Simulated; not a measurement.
# Bands by layer and vacuum level of monolayer T-CdI2, part 2 of 3

Aim: the bands that angle-resolved photoemission would see on monolayer T-CdI2, and the vacuum level.

DFT, PBEsol, plane-wave PAW, default files, scalar-relativistic (the session's first sound run).

So far, gap on the k-mesh (eV): step 2 (relaxing the atoms) 2.51.

### 3. Layer-resolved bands, DOS and potential

The main run: bands along the zone's path, the projected DOS and the planar potential.

The input, input.yaml:

```yaml
crystal:
  lattice:
    - [4.2440000002, 0.0, 0.0]
    - [-2.1220000001, 3.6754118138, 0.0]
    - [0.0, 0.0, 18.4185256]
  atoms:
    - { symbol: I, position: [0.3333333333, 0.6666666667, 0.5913984193] }
    - { symbol: Cd, position: [0.0, 0.0, 0.5] }
    - { symbol: I, position: [0.6666666667, 0.3333333333, 0.4086015807] }
kpoints:
  mp_grid: { grid: [6, 6, 1] }
scf:
  occupations: { method: fermi_dirac, width: 0.02 }
  n_extra_bands: 8
hamiltonian:
  xc: pbesol
  pseudopotentials: { kind: paw }
output:
  forces: true
  write_potential: true
  volumetric_format: []
  efg: { contact_densities: true }
  dos:
    projected: true
    de: 0.05
    e_range: [-30, 12]
    method: { smearing: { sigma: 0.12, scheme: gaussian } }
  eigenstates:
    kpoints:
      - [0.33333333, 0.33333333, 0.0]
      - [0.31666667, 0.31666667, 0.0]
      - [0.3, 0.3, 0.0]
      - [0.28333333, 0.28333333, 0.0]
      - [0.26666667, 0.26666667, 0.0]
      - [0.25, 0.25, 0.0]
      # [... 40 more points ...]
      - [0.36666667, 0.26666667, 0.0]
      - [0.35, 0.3, 0.0]
    e_range: [-8.0, 6.0]
    unfold:
      supercell_matrix: [[1, 0, 0], [0, 1, 0], [0, 0, 1]]
      layers:
        axis: 3
        edges: [0.191429, 0.431451, 0.467424, 0.532576, 0.568549, 0.808571]
```

Launch:

```bash
dft run input.yaml --threads 4 --pin off --max-ram 10240MiB --backend cpu --events-out ev --progress --plain --runs-dir out
```

Numbers of over 12 decimals in the logs are rounded to 6 here.

Log:

```text
[...]
Cd, I: output.efg is read without spin–orbit coupling, which moves field gradients at and beside such atoms by some per cent and up to a factor of two; PAW files take it under magnetization.noncollinear and magnetization.spin_orbit
[...]
Crystal: 3 atoms, lattice volume = 287.300 Å³
Basis set: ecut = 420 eV, 5563 PW (Γ), exchange–correlation on 60×60×250 points (8 copies of the dense FFT grid, shifted against one another)
Bands: 35, of which v1, the nominal top of the filled ones, is band 27 counted from 1 (26 counted from 0)
Symmetry: 12 space group operations
[...]
k-points: 7 of 36
[...]
SCF iter   1: F=—  HF=-23050.297585 eV  |F-HF|=—  |Δ(HF+E_count)|=         —  Δρ=2.14e-3  dr2=1.79e-2  ethr=1.77e-3  ⟨swp⟩=12.3  Hψ=1392  notcnv=0
[...]
SCF iter   8: F=-23050.293467 eV  HF=-23050.293467 eV  |F-HF|=2.47e-9  |Δ(HF+E_count)|=   1.13e-8  Δρ=4.65e-7  dr2=2.72e-9  ethr=6.43e-12  ⟨swp⟩=10.1  Hψ=1438  notcnv=0
SCF 1 converged in 8 iterations: F = -23050.293467 eV  dr2 = 2.72e-9
[...]
NSCF: frozen V_eff on 48 k-points
SCF converged after 8 iterations
an eigenvalue changed by more than its tolerance at an iteration that met the thresholds in force, so the SCF went on 2 times, its first undamped step at iteration 7: the last check found none over its tolerance
Free energy (F): -23050.293467 eV
[...]
Internal energy: -23050.293467 eV  (E = F + TS)
E sigma→0 (E₀):  -23050.293467 eV
Fermi energy:    -0.465770 eV
[...]
--- Forces (eV/Å), atoms counted from 1 ---
  atom   1  I      0.00000000     0.00000000     0.04289564
  atom   2  Cd    -0.00000000     0.00000000     0.00000000
  atom   3  I      0.00000000    -0.00000000    -0.04289564
  max |Σ_I F_I| component: 1.05e-30 eV/Å
--- PAW observables at the nuclei: V_zz in 10²¹ V/m², potentials from the cell's mean, atoms counted from 1 ---
  atom   1  I  V_zz =    -8.095755   η = 0.0000   by run symmetry: allowed
            electrostatic potential = -8879.244570 V   contact ρ = 1601686.996491 e/Å³
  atom   2  Cd V_zz =    +0.262729   η = 0.0000   by run symmetry: allowed
            electrostatic potential = -7694.974423 V   contact ρ = 1034362.587136 e/Å³
  atom   3  I  V_zz =    -8.095755   η = 0.0000   by run symmetry: allowed
            electrostatic potential = -8879.244570 V   contact ρ = 1601686.996491 e/Å³
--- Band table (eV; the first three rows and the last of 7) ---
  k-point 0: bands = [... 23 lower, -2.0367, -2.0367, -1.7269, -1.7269, 1.2006, 2.6732, 4.2764, 4.3460, ... 4 higher]
  k-point 1: bands = [... 23 lower, -2.4470, -2.3901, -2.3847, -1.7315, 1.7102, 3.3435, 4.0706, 4.5007, ... 4 higher]
  k-point 2: bands = [... 23 lower, -3.1928, -2.9115, -2.1996, -1.8444, 1.1935, 3.4521, 4.4940, 5.2488, ... 4 higher]
  k-point 6: bands = [... 23 lower, -4.1169, -3.7840, -2.2865, -2.2865, 1.4965, 4.4974, 4.4974, 5.9743, ... 4 higher]
```

Run time: 6.2 s. Hardware: 4 threads of Intel Xeon Platinum 8488C (Sapphire Rapids), shared host; peak memory 0.76 GiB; 22 s of CPU time.

This step gave:

```yaml
free_energy: -23050.2935 eV
zero_of_energy: valence-band maximum
share_of_occupied_states_in_no_projected_shell: 0.0096 of the occupied states in the window
upper_vacuum_level_less_the_lowest_empty_level_kohn_sham_affinity: 3.839 eV
```

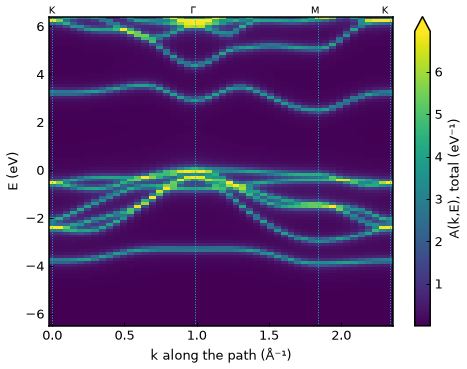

A(k,E), total over k along the path and E. Zero: valence-band maximum.

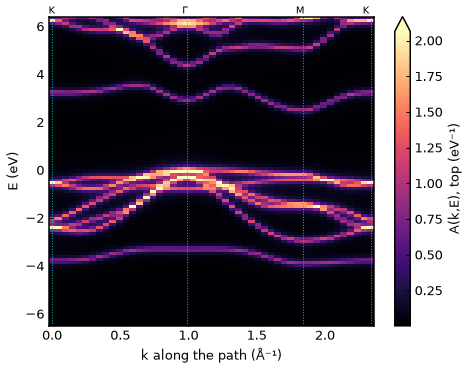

A(k,E), top over k along the path and E. Zero: valence-band maximum.

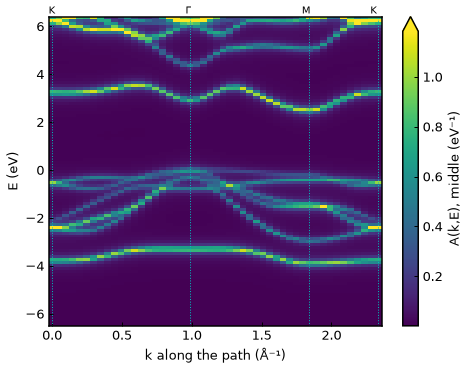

A(k,E), middle over k along the path and E. Zero: valence-band maximum.

Peaks of A(k,E) at the labelled points: for each region the eleven nearest the zero at most, each over 6 % of that point's highest, and the highest may be left out; weight and spread sum the levels within three half widths or 0.3 eV, so near peaks share levels. Peaks of the spectral function, the first 40 of 67 rows:

| point | weight on | E (eV) | A (1/eV) | weight near the peak | rms spread of levels (eV) |
| --- | --- | --- | --- | --- | --- |
| K | total | -3.78 | 4.009 | 1 | 0 |
| K | total | -2.4 | 8.098 | 2 | 0 |
| K | total | -2.06 | 4.449 | 1 | 0 |
| K | total | -0.56 | 7.989 | 2 | 0 |
| K | total | 3.22 | 3.988 | 1 | 0 |
| K | total | 6.22 | 7.95 | 2 | 0 |
| K | top | -3.78 | 0.882 | 0.219 | 0 |
| K | top | -2.4 | 2.303 | 0.565 | 0 |
| K | top | -2.06 | 1.577 | 0.363 | 0 |
| K | top | -0.56 | 2.563 | 0.642 | 0 |
| K | top | 3.22 | 1.072 | 0.269 | 0 |
| K | top | 6.22 | 1.961 | 0.493 | 0 |
| K | middle | -3.78 | 0.997 | 0.25 | 0 |
| K | middle | -2.4 | 1.544 | 0.389 | 0 |
| K | middle | -2.08 | 0.228 | 0.034 | 0 |
| K | middle | -0.56 | 1.065 | 0.266 | 0 |
| K | middle | 3.22 | 1.096 | 0.275 | 0 |
| K | middle | 6.22 | 2.583 | 0.65 | 0 |
| Γ | total | -3.32 | 3.966 | 1 | 0 |
| Γ | total | -0.8 | 4.264 | 1 | 0 |
| Γ | total | -0.3 | 8.452 | 4 | 0.155 |
| Γ | total | 0 | 8.499 | 2 | 0 |
| Γ | total | 2.92 | 3.99 | 1 | 0 |
| Γ | total | 4.4 | 4.034 | 1 | 0 |
| Γ | total | 6.06 | 7.997 | 4 | 0.099 |
| Γ | total | 6.22 | 9.268 | 4 | 0.099 |
| Γ | top | -3.32 | 0.949 | 0.239 | 0 |
| Γ | top | -0.8 | 1.296 | 0.3 | 0 |
| Γ | top | -0.3 | 3 | 1.422 | 0.155 |
| Γ | top | 0 | 3.016 | 0.71 | 0 |
| Γ | top | 2.92 | 0.911 | 0.228 | 0 |
| Γ | top | 4.4 | 1.099 | 0.273 | 0 |
| Γ | top | 6.06 | 2.215 | 0.92 | 0.094 |
| Γ | top | 6.22 | 1.763 | 0.92 | 0.094 |
| Γ | middle | -3.32 | 1.136 | 0.287 | 0 |
| Γ | middle | -0.8 | 0.476 | 0.115 | 0 |
| Γ | middle | -0.3 | 0.493 | 0.289 | 0.151 |
| Γ | middle | 0 | 0.742 | 0.178 | 0 |
| Γ | middle | 2.92 | 0.87 | 0.219 | 0 |
| Γ | middle | 4.4 | 0.521 | 0.129 | 0 |

The DOS has structure finer than the step of the table below, so its rows give means over 1 eV, whole bins alone (the curve runs from -13.8 to 7.39 eV). Peaks (eV: height): total -11.4: 12.3, -7.3: 30.0, -0.6: 8.87, 7.0: 9.44; I 5p -2.7: 2.68, -1.9: 4.25, -1.5: 5.27, -0.6: 8.53; Cd 4d -7.3: 29.3; I 5s -11.4: 11.7; Cd 5s -3.8: 1.38, 2.5: 0.397, 3.0: 1.75, 3.5: 1.32.

* holds the states left over by the projection beside any projected weight of its own. Table of DOS by E, zero at the valence-band maximum; means over each step; values in states/eV/cell:

| E (eV) | total | I 5p | Cd 4d | I 5s | Cd 5s | Cd 5p* |
| --- | --- | --- | --- | --- | --- | --- |
| -13 | 0 | 0 | 0 | 0 | 0 | 0 |
| -12 | 1.56 | 0.0132 | 0.0204 | 1.42 | 0.109 | 0.00209 |
| -11 | 2.44 | 0.00962 | 0.0792 | 2.33 | 0.0177 | 0.00446 |
| -10 | 0 | 0 | 0 | 0 | 0 | 0 |
| -9 | 0 | 0 | 0 | 0 | 0 | 0 |
| -8 | 0.895 | 0.0251 | 0.866 | 0.00314 | 3.3e-4 | 9.5e-4 |
| -7 | 9.10 | 0.152 | 8.85 | 0.0909 | 0.00524 | 0.00663 |
| -6 | 0 | 0 | 0 | 0 | 0 | 0 |
| -5 | 0 | 0 | 0 | 0 | 0 | 0 |
| -4 | 1.33 | 0.782 | 0.0176 | 0.0398 | 0.482 | 0.00845 |
| -3 | 1.64 | 1.34 | 0.0142 | 0.0560 | 0.197 | 0.0397 |
| -2 | 2.47 | 2.34 | 0.0221 | 0.00607 | 0.00977 | 0.0928 |
| -1 | 3.96 | 3.80 | 0.0563 | 0.00607 | 0.0109 | 0.0887 |
| 0 | 2.60 | 2.52 | 0.0664 | 4.9e-4 | 0.00123 | 0.0131 |
| 1 | 0 | 0 | 0 | 0 | 0 | 0 |
| 2 | 0.0788 | 0.0276 | 1.5e-4 | 7.1e-4 | 0.0433 | 0.00700 |
| 3 | 1.72 | 0.647 | 0.00151 | 0.0330 | 0.877 | 0.164 |
| 4 | 0.244 | 0.0754 | 1.2e-4 | 0.00731 | 0.0987 | 0.0625 |
| 5 | 0.844 | 0.0216 | 5.1e-5 | 0.00286 | 0.0237 | 0.796 |
| 6 | 4.05 | 0.0979 | 5.5e-4 | 0.00304 | 0.0289 | 3.92 |

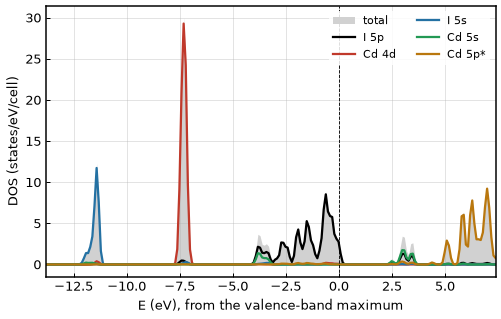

DOS against E.

This run's widths, added to any smearing of the DOS itself: Gaussian 0.35 eV, Lorentzian 0.05 eV plus 0.03 an eV of depth. The intensity by binding energy, zero at the valence-band maximum; values in % of the maximum within 13 eV:

| binding energy (eV) | 21.2 eV | 40.8 eV | 60 eV | 1486.7 eV | 5414.7 eV |
| --- | --- | --- | --- | --- | --- |
| 0 | 38.3 | 1.88 | 1.29 | 6.11 | 19.9 |
| 2 | 39.7 | 1.68 | 1.07 | 6.16 | 20.7 |
| 4 | 11.9 | 0.873 | 0.720 | 2.69 | 9.00 |
| 6 | 2.29 | 2.11 | 2.10 | 2.16 | 2.34 |
| 8 | 9.56 | 9.45 | 9.45 | 9.51 | 9.75 |
| 10 | 0.516 | 0.519 | 0.537 | 0.853 | 2.21 |
| 12 | - | 0.519 | 0.725 | 4.19 | 19.1 |

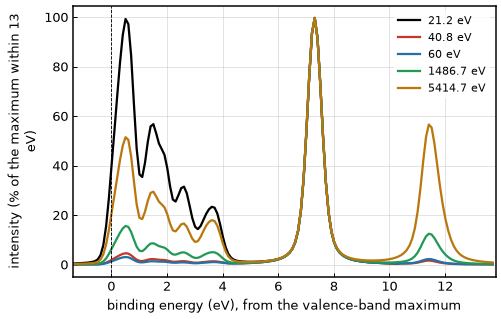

Intensity, plotted against binding energy.

Maxima picked by a test of local sharpness, so broad peaks and shoulders can be missing; peaks within 0.45 eV of a curve's cut are left out. Valence peaks, by row:

| photon energy (eV) | binding energy (eV) | height (% of the maximum within 13 eV) | main shell | its share (%) |
| --- | --- | --- | --- | --- |
| 21.2 | 7.289 | 99.89 | Cd 4d | 96.37 |
| 21.2 | 3.639 | 23.48 | I 5p | 97.71 |
| 21.2 | 2.589 | 31.76 | I 5p | 98.77 |
| 21.2 | 1.489 | 57.26 | I 5p | 99.23 |
| 21.2 | 0.5389 | 100 | I 5p | 98.74 |
| 40.8 | 7.289 | 100 | Cd 4d | 99.86 |
| 40.8 | 0.5389 | 4.628 | I 5p | 73.64 |
| 60 | 7.289 | 100 | Cd 4d | 99.89 |
| 1487 | 11.44 | 12.57 | I 5s | 90.26 |
| 1487 | 7.289 | 100 | Cd 4d | 99.06 |
| 1487 | 3.639 | 5.054 | I 5p | 66.47 |
| 1487 | 2.589 | 4.999 | I 5p | 91.87 |
| 1487 | 1.489 | 8.71 | I 5p | 95.5 |
| 1487 | 0.5389 | 15.73 | I 5p | 91.93 |
| 5415 | 11.44 | 57.11 | I 5s | 97.05 |
| 5415 | 7.289 | 100 | Cd 4d | 96.17 |
| 5415 | 3.639 | 18.05 | I 5p | 64.94 |
| 5415 | 2.589 | 16.75 | I 5p | 95.68 |
| 5415 | 1.489 | 29.71 | I 5p | 97.68 |
| 5415 | 0.5389 | 51.87 | I 5p | 97.24 |

From the valence-band maximum. Planar mean, electrostatic potential against z:

| z (Å) | planar mean, electrostatic potential (eV) |
| --- | --- |
| 0 | 6.35 |
| 1 | 6.35 |
| 2 | 6.35 |
| 3 | 6.35 |
| 4 | 6.34 |
| 5 | 6.32 |
| 6 | 5.78 |
| 7 | 0.266 |
| 8 | -1.11 |
| 9 | -2.25 |
| 10 | -1.29 |
| 11 | 0.178 |
| 12 | 4.33 |
| 13 | 6.25 |
| 14 | 6.34 |
| 15 | 6.35 |
| 16 | 6.35 |
| 17 | 6.35 |
| 18 | 6.35 |

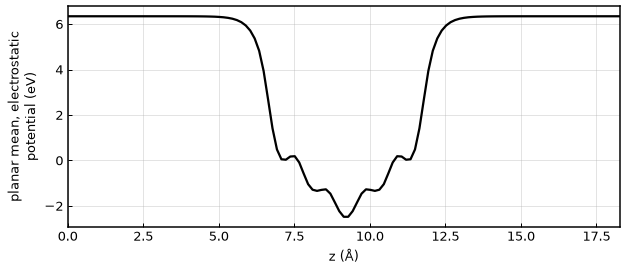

Planar mean, electrostatic potential, plotted against z.

Window up to 7.4 eV. Shell moments, by row:

| element | shell | occupied states an atom | centre of occupied part (eV) | rms width of occupied part (eV) | centre up to the window's top (eV) | rms width up to the window's top (eV) |
| --- | --- | --- | --- | --- | --- | --- |
| I | 5s | 1.973 | -11.16 | 1.499 | -10.98 | 2.198 |
| I | 5p | 5.486 | -1.542 | 1.394 | -1.124 | 1.992 |
| Cd | 5s | 0.8327 | -4.828 | 2.973 | -0.2361 | 4.507 |
| Cd | 5p* | 0.2568 | -2.133 | 1.957 | 6.068 | 1.625 |
| Cd | 4d | 9.992 | -7.242 | 0.9295 | -7.239 | 0.9513 |

The spectra weight each projected shell by its atomic cross section (Dirac–Hartree–Slater) and angular factor, for linear light with the analyser at 54.7° from the polarisation. Broadening, on top of any smearing of the DOS itself: a Gaussian of 0.35 eV and a Lorentzian of 0.05 eV plus 0.03 times the binding energy (full widths), Fermi edge at 300 K. Each atom is damped by exp[−depth/(λ cos θ)], θ = 60° from the normal, λ from the universal curve. Curves are cut 10 eV under the photon energy, above any shell that the free atom's threshold puts out of reach, or at the lower edge of the window: 10.4 eV at 21.2 eV, 13.8 eV at 40.8 eV, 13.8 eV at 60 eV, 13.8 eV at 1486.7 eV and 13.8 eV at 5414.7 eV. A star in tables and legends marks shells that hold the states left over by the projection (1.0 % of the filled ones), a stand-in for orbitals that the files don't project on. Dipole terms alone, which is rough above 3 keV; no background, satellites or final-state effects.

How the area divides among the shells (%):

| shell | 21.2 eV | 40.8 eV | 60 eV | 1486.7 eV | 5414.7 eV |
| --- | --- | --- | --- | --- | --- |
| I 5s | 0.0 | 0.7 | 1.4 | 10.0 | 25.1 |
| I 5p | 69.8 | 7.1 | 4.0 | 22.0 | 39.4 |
| Cd 5s | 0.0 | 0.1 | 0.1 | 0.8 | 2.0 |
| Cd 4d | 30.1 | 92.2 | 94.5 | 67.1 | 33.4 |

Cross sections used, in Mb an electron:

| shell | 21.2 eV | 40.8 eV | 60 eV | 1486.7 eV | 5414.7 eV |
| --- | --- | --- | --- | --- | --- |
| I 5s | - | 0.050 | 0.063 | 9.6e-4 | 8.5e-5 |
| I 5p | 1.9 | 0.19 | 0.062 | 7.5e-4 | 4.8e-5 |
| Cd 5s | 0.0084 | 0.029 | 0.029 | 3.6e-4 | 3.2e-5 |
| Cd 4d | 0.96 | 3.6 | 2.1 | 0.0026 | 4.5e-5 |

Regions along c: top from 10.5 to 14.9 Å, middle from 8.6 to 9.8 Å.

States with weight above 0.08 nearest the zero at K of the zone, within the window kept, -3.9 to 6.4 eV (levels that the program groups as degenerate share a row):

| E (eV) | weight, total | weight, top | weight, middle |
| --- | --- | --- | --- |
| -3.78 | 1.00 | 0.22 | 0.25 |
| -2.39 | 2.00 | 0.56 | 0.39 |
| -2.06 | 1.00 | 0.36 | 0.03 |
| -0.56 | 2.00 | 0.64 | 0.27 |
| 3.22 | 1.00 | 0.27 | 0.28 |
| 6.22 | 2.00 | 0.49 | 0.65 |

States with weight above 0.08 nearest the zero at Γ of the zone, within the window kept, -3.9 to 6.4 eV (levels that the program groups as degenerate share a row):

| E (eV) | weight, total | weight, top | weight, middle |
| --- | --- | --- | --- |
| -3.31 | 1.00 | 0.24 | 0.29 |
| -0.80 | 1.00 | 0.30 | 0.12 |
| -0.31 | 2.00 | 0.71 | 0.11 |
| 0.00 | 2.00 | 0.71 | 0.18 |
| 2.93 | 1.00 | 0.23 | 0.22 |
| 4.40 | 1.00 | 0.27 | 0.13 |
| 6.00 | 1.00 | 0.23 | 0.03 |
| 6.07 | 1.00 | 0.35 | 0.03 |
| 6.23 | 2.00 | 0.34 | 0.69 |

States with weight above 0.08 nearest the zero at M of the zone, within the window kept, -3.9 to 6.4 eV (levels that the program groups as degenerate share a row):

| E (eV) | weight, total | weight, top | weight, middle |
| --- | --- | --- | --- |
| -3.90 | 1.00 | 0.23 | 0.25 |
| -2.95 | 1.00 | 0.31 | 0.14 |
| -1.52 | 1.00 | 0.30 | 0.17 |
| -1.41 | 1.00 | 0.31 | 0.12 |
| -0.42 | 1.00 | 0.29 | 0.16 |
| -0.18 | 1.00 | 0.38 | 0.06 |
| 2.51 | 1.00 | 0.24 | 0.28 |
| 5.08 | 1.00 | 0.28 | 0.15 |
| 6.30 | 1.00 | 0.30 | 0.19 |

The largest force component on a free atom is 0.043 eV/Å, a little over the usual target of 0.03 eV/Å.

(Continued in part 3 of 3.)

[Logs are printed without paths, hosts, clocks, repeated set-up lines and the standing remarks that a program may print on its own settings, such as how far it seeks lower states.]

[Hosts, paths, dates, database ids (printed as entryN), source tags and the programs' standing remarks are cut or masked in the printed files.]

[Maps of the electrostatic potential energy from the program leave out the sawtooth potential of an applied field or a dipole correction, so their vacuum need not be flat; work functions include it.]
